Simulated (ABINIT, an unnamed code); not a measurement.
**AlHO2 (Pmn2_1): bands and cutoff in G0W0 with ABINIT**

Wanted: a converged G0W0 gap of AlHO2 (Pmn2_1), or an estimate of the limit.

Calculated with ABINIT 10.8.3; LDA and many-body steps on it, plane waves.

### Step 1. The structure

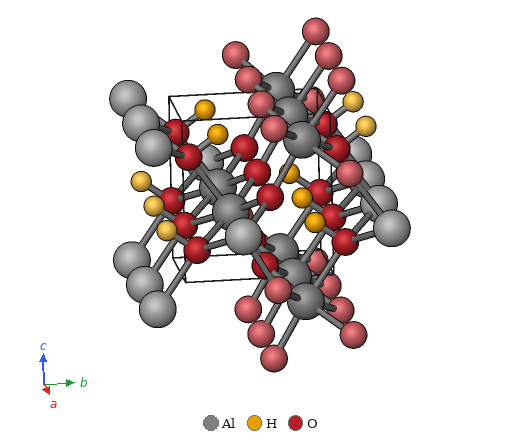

The starting structure, seen slightly off an axis (aluminium grey, hydrogen orange, oxygen red). 2×1×1 cells are drawn. Some periodic images of atoms are drawn too.

The cell and positions come from the Crystallography Open Database and are kept as given unless a step says otherwise.

### Step 2. Empty states on the mesh, 4×2×2 mesh, 115 bands

This step: ABINIT 10.8.3; DFT, LDA, plane waves, norm-conserving pseudopotentials.

The sums over transitions need many empty states on a uniform mesh; this step solves for them.

File run.abi:

```
acell 3*1.0 Angstrom
rprim 
  2.832030000000 0.000000000000 0.000000000000
  0.000000000000 4.224170000000 0.000000000000
  0.000000000000 0.000000000000 4.712470000000
ntypat 3
znucl 13 1 8
natom 8
typat 1 1 2 2 3 3 3 3
xred 
  0.000000000000 0.725100000000 0.000000000000
  0.500000000000 0.274900000000 0.500000000000
  0.000000000000 0.800200000000 0.483400000000
  0.500000000000 0.199800000000 0.983400000000
  0.000000000000 0.501300000000 0.656000000000
  0.500000000000 0.498700000000 0.156000000000
  0.000000000000 0.000800000000 0.353000000000
  0.500000000000 0.999200000000 0.853000000000
pp_dirpath "pseudos"
pseudos "Al.upf, H.upf, O.upf"
ecut 36
ngkpt 4 2 2
nshiftk 1
shiftk 0 0 0
kptopt 1
chksymbreak 0
irdden 1
istwfk *1
nband 115
prtvol 0
optdriver 6
gwr_task "HDIAGO"
paral_kgb 0
occopt 1
indata_prefix "in"
outdata_prefix "out"
tmpdata_prefix "tmp"
```

Started as:

```bash
> OMP_NUM_THREADS=1 mpirun -n 4 abinit run.abi > log
```

Log:

```text
.Version 10.8.3 of ABINIT. v10.8.2 released Aug 2026.

 Symmetries : space group Pm n 2_1 (# 31); Bravais oP (primitive ortho.)
[... echo of the input left out ...]
== DATASET  1 ==================================================================
-   mpi_nproc: 4, omp_nthreads: 1 (-1 if OMP is not activated)

--- !DatasetInfo
iteration_state: {dtset: 1, }
dimensions: {natom: 8, nkpt: 12, mband: 115, nsppol: 1, nspinor: 1, nspden: 1, mpw: 3944, }
cutoff_energies: {ecut:  36.0, pawecutdg:  -1.0, }
[...]
Direct band gap semiconductor
 Fundamental gap:     6.011 (eV)
   VBM:     4.487 (eV) at k: [ 0.0000E+00,  0.0000E+00,  0.0000E+00]
   CBM:    10.499 (eV) at k: [ 0.0000E+00,  0.0000E+00,  0.0000E+00]
 Direct gap:         6.011 (eV) at k: [ 0.0000E+00,  0.0000E+00,  0.0000E+00]

== END DATASET(S) ==============================================================
================================================================================

 -outvars: echo values of variables after computation  --------
           etotal      0.0000000000E+00
            nband         115
             nkpt          12
          spgroup          31
 [... the other variables as echoed above ...]

 Calculation completed.
```

It took 3.3 min on 4 MPI ranks of Arm Neoverse N1, shared host; peak memory 3.6 GiB; 13 min of CPU time.

Numbers from this step:

```
gap                                                           : 6.011 eV
k of the valence top                                          : 0, 0, 0
k of the conduction bottom                                    : 0, 0, 0
least direct gap                                              : 6.011 eV
k points computed                                             : 12
lowest point of the top converged band, above the valence top : 69.8400 eV
```

On this mesh the gap is 6.011 eV.

The density comes from a self-consistent run that is not shown.

### Step 3. Screening, 4×2×2 mesh, 27 bands, screening to 62.6 eV

The RPA dielectric matrix is built and inverted for each q.

This step: RPA screening on LDA, plane waves, norm-conserving pseudopotentials.

Changes to run.abi since step 2:

```diff
@@ -26,10 +26,11 @@
 chksymbreak 0
-irdden 1
 istwfk *1
-nband 115
-prtvol 0
-optdriver 6
-gwr_task "HDIAGO"
-paral_kgb 0
 occopt 1
+irdwfk 1
+optdriver 3
+nband 27
+ecuteps 2.3
+inclvkb 2
+awtr 1
+symchi 1
 indata_prefix "in"
```

Log:

```text
.Version 10.8.3 of ABINIT. v10.8.2 released Aug 2026.

 Symmetries : space group Pm n 2_1 (# 31); Bravais oP (primitive ortho.)
[... echo of the input left out ...]
== DATASET  1 ==================================================================
-   mpi_nproc: 4, omp_nthreads: 1 (-1 if OMP is not activated)

--- !DatasetInfo
iteration_state: {dtset: 1, }
dimensions: {natom: 8, nkpt: 12, mband: 27, nsppol: 1, nspinor: 1, nspden: 1, mpw: 3944, }
cutoff_energies: {ecut:  36.0, pawecutdg:  -1.0, }
electrons: {nelect:   3.20000000E+01, charge:   0.00000000E+00, occopt:   1.00000000E+00, tsmear:   1.00000000E-02, }

 SCREENING: Calculation of the susceptibility and dielectric matrices

 Based on a program developped by R.W. Godby, V. Olevano, G. Onida, and L. Reining.
 Incorporated in ABINIT by V. Olevano, G.-M. Rignanese, and M. Torrent.
.Using double precision arithmetic ; gwpc =  8

[... cell and pseudopotentials left out ...]
--------------------------------------------------------------------------------

 ==== K-mesh for the wavefunctions ====
 Number of points in the irreducible wedge :    12
[... list of points left out ...]
 Together with  4 symmetry operations and time-reversal symmetry
 yields    16 points in the full Brillouin Zone.

 ==== Q-mesh for the screening function ====
 Number of points in the irreducible wedge :    12
[... list of points left out ...]
 Together with  4 symmetry operations and time-reversal symmetry
 yields    16 points in the full Brillouin Zone.

 setmesh: FFT mesh size selected  =    20x   27x   32
          total number of points  =        17280

 vcoul_init : cutoff-mode = AUXILIARY_FUNCTION
 q-points for optical limit:   1
     1)      0.000010    0.000020    0.000030

- screening: taking advantage of time-reversal symmetry
- Maximum band index for partially occupied states nbvw = 16
- Remaining bands to be divided among processors   nbcw = 11
- Number of bands treated by each node ~2

 Number of electrons calculated from density =   32.0000; Expected =   32.0000
 average of density, n =  0.084113
 r_s =    1.4158
 omega_plasma =   27.9762 [eV]

 calculating chi0 at frequencies [eV] :
  1    0.000000E+00    0.000000E+00
  2    0.000000E+00    2.797618E+01

--------------------------------------------------------------------------------
  q-point number  1        q = ( 0.000000, 0.000000, 0.000000) [r.l.u.]
--------------------------------------------------------------------------------
[... chi0 elements left out ...]
 For q-point:  0.000010 0.000020 0.000030
  dielectric constant =   2.8904
  dielectric constant without local fields =   2.9477

  Average fulfillment of the sum rule on Im[epsilon] for q-point    1 :     16.97  [%]
[... wings left out ...]
  q-point number  2        q = ( 0.250000, 0.000000, 0.000000) [r.l.u.]
--------------------------------------------------------------------------------
[... chi0 elements left out ...]
  Average fulfillment of the sum rule on Im[epsilon] for q-point    2 :     26.53  [%]

 [... 10 further q-points ...]
```

It took 9.8 s on 4 MPI ranks; peak memory 0.66 GiB; 39 s of CPU time.

This step gave:

* ε∞ with local fields, on this mesh, along the program's q direction: 2.890
* the same without local fields: 2.948
* plasma frequency: 27.98 eV
* plane waves in the screening matrix: 69

Local fields lower ε∞ by 2 %. On a Γ-centred mesh this coarse the value itself is usually too large, while a short band sum pulls it down.

### Step 4. 27 bands, 62.6 eV

The self-energy is evaluated for the states that the input lists, and the levels follow from it, in one-shot runs by the linearised quasiparticle equation.

This step: G0W0 on LDA, plane waves, norm-conserving pseudopotentials.

Changes to run.abi since step 3:

```diff
@@ -29,8 +29,15 @@
 irdwfk 1
-optdriver 3
+optdriver 4
 nband 27
+gwcalctyp 0
+ecutsigx 36
+symsigma 1
+nkptgw 1
+kptgw 
+  0.0000000000 0.0000000000 0.0000000000
+bdgw 
+  15 18
 ecuteps 2.3
-inclvkb 2
-awtr 1
-symchi 1
+irdscr 1
+ppmodel 1
 indata_prefix "in"
```

Log:

```text
.Version 10.8.3 of ABINIT. v10.8.2 released Aug 2026.

 Symmetries : space group Pm n 2_1 (# 31); Bravais oP (primitive ortho.)
[... echo of the input left out ...]
== DATASET  1 ==================================================================
-   mpi_nproc: 4, omp_nthreads: 1 (-1 if OMP is not activated)

--- !DatasetInfo
iteration_state: {dtset: 1, }
dimensions: {natom: 8, nkpt: 12, mband: 27, nsppol: 1, nspinor: 1, nspden: 1, mpw: 3944, }
cutoff_energies: {ecut:  36.0, pawecutdg:  -1.0, }
electrons: {nelect:   3.20000000E+01, charge:   0.00000000E+00, occopt:   1.00000000E+00, tsmear:   1.00000000E-02, }

 SIGMA: Calculation of the GW corrections

 Based on a program developped by R.W. Godby, V. Olevano, G. Onida, and L. Reining.
 Incorporated in ABINIT by V. Olevano, G.-M. Rignanese, and M. Torrent.
.Using double precision arithmetic ; gwpc =  8

[... cell and pseudopotentials left out ...]
--------------------------------------------------------------------------------

 ==== K-mesh for the wavefunctions ====
 Number of points in the irreducible wedge :    12
[... list of points left out ...]
 Together with  4 symmetry operations and time-reversal symmetry
 yields    16 points in the full Brillouin Zone.

 ==== Q-mesh for screening function ====
 Number of points in the irreducible wedge :    12
[... list of points left out ...]
 Together with  4 symmetry operations and time-reversal symmetry
 yields    16 points in the full Brillouin Zone.

 vcoul_init : cutoff-mode = AUXILIARY_FUNCTION
 q-points for optical limit:   1
     1)      0.000010    0.000020    0.000030
 setmesh: FFT mesh size selected  =    30x   45x   50
          total number of points  =        67500

 Number of electrons calculated from density =   32.0000; Expected =   32.0000
 average of density, n =  0.084113
 r_s =    1.4158
 omega_plasma =   27.9762 [eV]

 === KS Band Gaps ===
  >>>> For spin  1
   Minimum direct gap =   6.0114 [eV], located at k-point      :   0.0000  0.0000  0.0000
   Fundamental gap    =   6.0114 [eV], Top of valence bands at :   0.0000  0.0000  0.0000
                                       Bottom of conduction at :   0.0000  0.0000  0.0000
 SIGMA fundamental parameters:
 PLASMON POLE MODEL  1
 number of plane-waves for SigmaX                 3891
 number of plane-waves for SigmaC and W             69
 number of plane-waves for wavefunctions          3891
 number of bands                                    27
 number of independent spin polarizations            1
 number of spinorial components                      1
 number of k-points in IBZ                          12
 number of q-points in IBZ                          12
 number of symmetry operations                       4
 number of k-points in BZ                           16
 number of q-points in BZ                           16
 number of frequencies for dSigma/dE                 9
 frequency step for dSigma/dE [eV]                0.25
 number of omega for Sigma on real axis              0
 max omega for Sigma on real axis  [eV]           0.00
 zcut for avoiding poles [eV]                     0.10

 EPSILON^-1 parameters (SCR file):
 dimension of the eps^-1 matrix on file             69
 dimension of the eps^-1 matrix used                69
 number of plane-waves for wavefunctions          3891
 number of bands                                    27
 number of q-points in IBZ                          12
 number of frequencies                               2
 number of real frequencies                          1
 number of imag frequencies                          1

 matrix elements of self-energy operator (all in [eV])

 Perturbative Calculation

--- !SelfEnergy_ee
iteration_state: {dtset: 1, }
kpoint     : [   0.000,    0.000,    0.000, ]
spin       : 1
KS_gap     :    6.011
QP_gap     :    9.298
Delta_QP_KS:    3.286
data: !SigmaeeData |
     Band     E0 <VxcDFT>   SigX SigC(E0)      Z dSigC/dE  Sig(E)    E-E0       E
       15   4.265 -20.436 -25.850   4.392   0.822  -0.216 -21.276  -0.840   3.425
       16   4.487 -20.268 -25.746   4.451   0.819  -0.220 -21.110  -0.842   3.645
       17  10.499 -14.157  -8.890  -2.450   0.868  -0.152 -11.713   2.444  12.943
       18  13.455 -10.364  -4.654  -2.335   0.885  -0.129  -7.376   2.989  16.444

== END DATASET(S) ==============================================================
================================================================================

 -outvars: echo values of variables after computation  --------
           etotal      0.0000000000E+00
            nband          27
             nkpt          12
          spgroup          31
 [... the other variables as echoed above ...]

 Calculation completed.
```

Run time: 4.1 s. Hardware: 4 MPI ranks; peak memory 0.3 GiB.

Numbers from this step:

| Quantity | Value |
| --- | --- |
| G0W0 gap on the points computed | 9.298 eV |
| starting gap on the mesh | 6.011 eV |
| k of the valence top | 0, 0, 0 |
| k of the conduction bottom | 0, 0, 0 |
| Z at the valence top | 0.819 |
| Z at the conduction bottom | 0.868 |
| least direct G0W0 gap on the computed points | 9.298 eV |

The gap on the mesh goes from 6.01 eV to 9.30 eV, a correction of +3.29 eV.

### Step 5. Screening, 4×2×2 mesh, 53 bands, screening to 114.3 eV

This step: RPA screening on LDA, plane waves, norm-conserving pseudopotentials.

Changes to run.abi since step 4:

```diff
@@ -29,15 +29,8 @@
 irdwfk 1
-optdriver 4
-nband 27
-gwcalctyp 0
-ecutsigx 36
-symsigma 1
-nkptgw 1
-kptgw 
-  0.0000000000 0.0000000000 0.0000000000
-bdgw 
-  15 18
-ecuteps 2.3
-irdscr 1
-ppmodel 1
+optdriver 3
+nband 53
+ecuteps 4.2
+inclvkb 2
+awtr 1
+symchi 1
 indata_prefix "in"
```

Log:

```text
.Version 10.8.3 of ABINIT. v10.8.2 released Aug 2026.

 Symmetries : space group Pm n 2_1 (# 31); Bravais oP (primitive ortho.)
[... echo of the input left out ...]
== DATASET  1 ==================================================================
-   mpi_nproc: 4, omp_nthreads: 1 (-1 if OMP is not activated)

--- !DatasetInfo
iteration_state: {dtset: 1, }
dimensions: {natom: 8, nkpt: 12, mband: 53, nsppol: 1, nspinor: 1, nspden: 1, mpw: 3944, }
cutoff_energies: {ecut:  36.0, pawecutdg:  -1.0, }
electrons: {nelect:   3.20000000E+01, charge:   0.00000000E+00, occopt:   1.00000000E+00, tsmear:   1.00000000E-02, }

 SCREENING: Calculation of the susceptibility and dielectric matrices

 Based on a program developped by R.W. Godby, V. Olevano, G. Onida, and L. Reining.
 Incorporated in ABINIT by V. Olevano, G.-M. Rignanese, and M. Torrent.
.Using double precision arithmetic ; gwpc =  8

[... cell and pseudopotentials left out ...]
--------------------------------------------------------------------------------

 ==== K-mesh for the wavefunctions ====
 Number of points in the irreducible wedge :    12
[... list of points left out ...]
 Together with  4 symmetry operations and time-reversal symmetry
 yields    16 points in the full Brillouin Zone.

 ==== Q-mesh for the screening function ====
 Number of points in the irreducible wedge :    12
[... list of points left out ...]
 Together with  4 symmetry operations and time-reversal symmetry
 yields    16 points in the full Brillouin Zone.

 setmesh: FFT mesh size selected  =    20x   30x   36
          total number of points  =        21600

 vcoul_init : cutoff-mode = AUXILIARY_FUNCTION
 q-points for optical limit:   1
     1)      0.000010    0.000020    0.000030

- screening: taking advantage of time-reversal symmetry
- Maximum band index for partially occupied states nbvw = 16
- Remaining bands to be divided among processors   nbcw = 37
- Number of bands treated by each node ~9

 Number of electrons calculated from density =   32.0000; Expected =   32.0000
 average of density, n =  0.084113
 r_s =    1.4158
 omega_plasma =   27.9762 [eV]

 calculating chi0 at frequencies [eV] :
  1    0.000000E+00    0.000000E+00
  2    0.000000E+00    2.797618E+01

--------------------------------------------------------------------------------
  q-point number  1        q = ( 0.000000, 0.000000, 0.000000) [r.l.u.]
--------------------------------------------------------------------------------
[... chi0 elements left out ...]
 For q-point:  0.000010 0.000020 0.000030
  dielectric constant =   3.1203
  dielectric constant without local fields =   3.3063

  Average fulfillment of the sum rule on Im[epsilon] for q-point    1 :     39.13  [%]
[... wings left out ...]
  q-point number  2        q = ( 0.250000, 0.000000, 0.000000) [r.l.u.]
--------------------------------------------------------------------------------
[... chi0 elements left out ...]
  Average fulfillment of the sum rule on Im[epsilon] for q-point    2 :     51.23  [%]

 [... 10 further q-points ...]
```

Run time: 30 s. Hardware: 4 MPI ranks; peak memory 0.86 GiB.

This step gave:

```yaml
eps_infinity_with_local_fields_on_this_mesh_along_the_program_s_q_direction: 3.120
the_same_without_local_fields: 3.306
plasma_frequency: 27.98 eV
plane_waves_in_the_screening_matrix: 163
```

(Continued in part 2 of 2.)

[Paths, hosts, dates, memory and timing lines, banners, echoed tables and standing remarks are left out of the program output.]

[Logs are printed without paths, hosts, clocks, repeated set-up lines and the standing remarks that a program may print on its own settings, such as how far it seeks lower states.]

[Runs of the session that timed out or met a known fault of the program may be left out.]

[Hosts, paths, dates, database ids (printed as entryN), source tags and the programs' standing remarks are cut or masked in the printed files.]

[G0W0 gaps are taken among the corrected bands and points alone; a level outside them can change the order at an edge.]

[Where the unnamed code stands beside ABINIT at settings called matched, ABINIT's density can come from a denser mesh and the files from another edition; pairs whose starting gaps differed by over 0.03 eV were left out, so agreement reads better than it is.]
